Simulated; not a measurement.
# Single-point calculation, with input and output: C5H5Li (charge +1)

System: C5H5Li, charge +1, multiplicity 2.
Method: UKS PBE0-D4/def2-SVP.

The geometry comes from this level: PBE0-D4/def2-SVP.

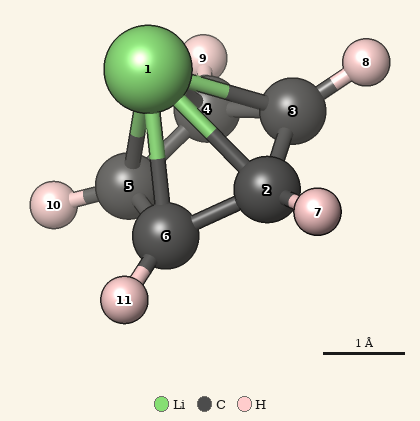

The structure (ball-and-stick view, seen at a tilt; atoms are numbered from 1 in the order of the input). Sticks mark near contacts. Bond lengths as drawn: C–C 1.42 Å, C–H 1.09 Å and C–Li 2.09 Å.

Input
```yaml
crystal:
  periodic: [false, false, false]
  atoms:
    - {symbol: Li, position_ang: [-0.025400, 0.018779, -1.561371]}
    - {symbol: C, position_ang: [-0.910432, 0.785978, 0.169976]}
    - {symbol: C, position_ang: [0.469562, 1.110015, 0.151219]}
    - {symbol: C, position_ang: [1.203909, -0.102382, 0.125417]}
    - {symbol: C, position_ang: [0.277749, -1.175711, 0.126563]}
    - {symbol: C, position_ang: [-1.028961, -0.626668, 0.155333]}
    - {symbol: H, position_ang: [-1.735538, 1.498012, 0.212801]}
    - {symbol: H, position_ang: [0.892447, 2.115065, 0.177103]}
    - {symbol: H, position_ang: [2.290786, -0.193581, 0.127888]}
    - {symbol: H, position_ang: [0.527141, -2.237510, 0.130217]}
    - {symbol: H, position_ang: [-1.961253, -1.191986, 0.184865]}
basis:
  gaussian: {orbitals: def2-SVP}
total_charge: 1
magnetization: {spin_polarized: true, initial_magnetization: 1}
hamiltonian: {xc: pbe0, dispersion: d4}
output: {orbitals: {seedname: orbitals}}
```

Command:
```bash
dft run in.yaml --threads 4 --pin off --events-out ev --progress --plain --max-ram 3916MiB
```

Log
```
Functional definition: PBE0
  name "PBE0"
  cite "Adamo & Barone, J. Chem. Phys. 110, 6158 (1999) doi:10.1063/1.478522"
  cite "Perdew, Burke & Ernzerhof, Phys. Rev. Lett. 77, 3865 (1996) doi:10.1103/PhysRevLett.77.3865"
  parent pbe
  parameter a = 0.25
  parameter kappa = 0.804
  parameter beta = 0.06672455060314922
  exchange = (1 - a)*pbe_x(kappa = kappa, mu = beta*pi^2/3) + a*exact_x
  correlation = pbe_c(beta = beta)
1216 factors; their error is unknown
mean field evaluation 1: about -5441.1036 eV, gradient 4.6e1 eV
mean field evaluation 2: about -5438.5396 eV, gradient 5.4e1 eV
mean field evaluation 4: about -5452.9622 eV, gradient 1.2e0 eV
mean field evaluation 8: about -5452.9777 eV, gradient 1.4e-1 eV
mean field evaluation 16: about -5452.9399 eV, gradient 1.7e-3 eV
mean field evaluation 32: about -5452.9400 eV, gradient 2.8e-4 eV
mean field -5452.93995226 eV, -200.3918471100 hartree, gradient 5.9e-6 eV, S^2 0.770015; 2 other end points of the search recorded, 0 dependent functions left out
reference -5452.93998506 eV, -200.3918483154 hartree; 19, 18 occupied and 85, 86 virtual orbitals, 1216 factors
Total energy: -5453.09188247 eV, -200.3974304422 hartree
```

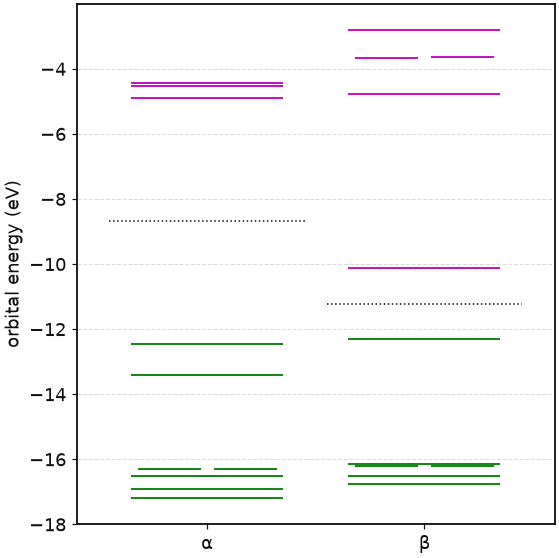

Orbital energies near the frontier for α and β spins; the dotted line parts filled from empty levels, and levels within 0.02 eV of each other stand side by side. α: highest filled −12.45 eV, lowest empty −4.89 eV, 7.56 eV apart; β: highest filled −12.30 eV, lowest empty −10.13 eV, 2.17 eV apart.

Results in brief

| quantity | value |
| --- | --- |
| outcome | converged |
| total energy | −5453.0919 eV |
| mean-field energy | −5452.9400 eV |
| dispersion energy | −0.1519 eV |
| ⟨S²⟩ | 0.770 |
| SCF solution under orbital rotations | stable |
| HOMO (either spin) | −12.30 eV |
| LUMO (either spin) | −10.13 eV |
| hardware | 4 threads of Arm Neoverse V2, 23 GiB of memory available, shared host |
| wall time | 13 s (CPU time 47 s) |
| peak memory | 0.36 GiB |
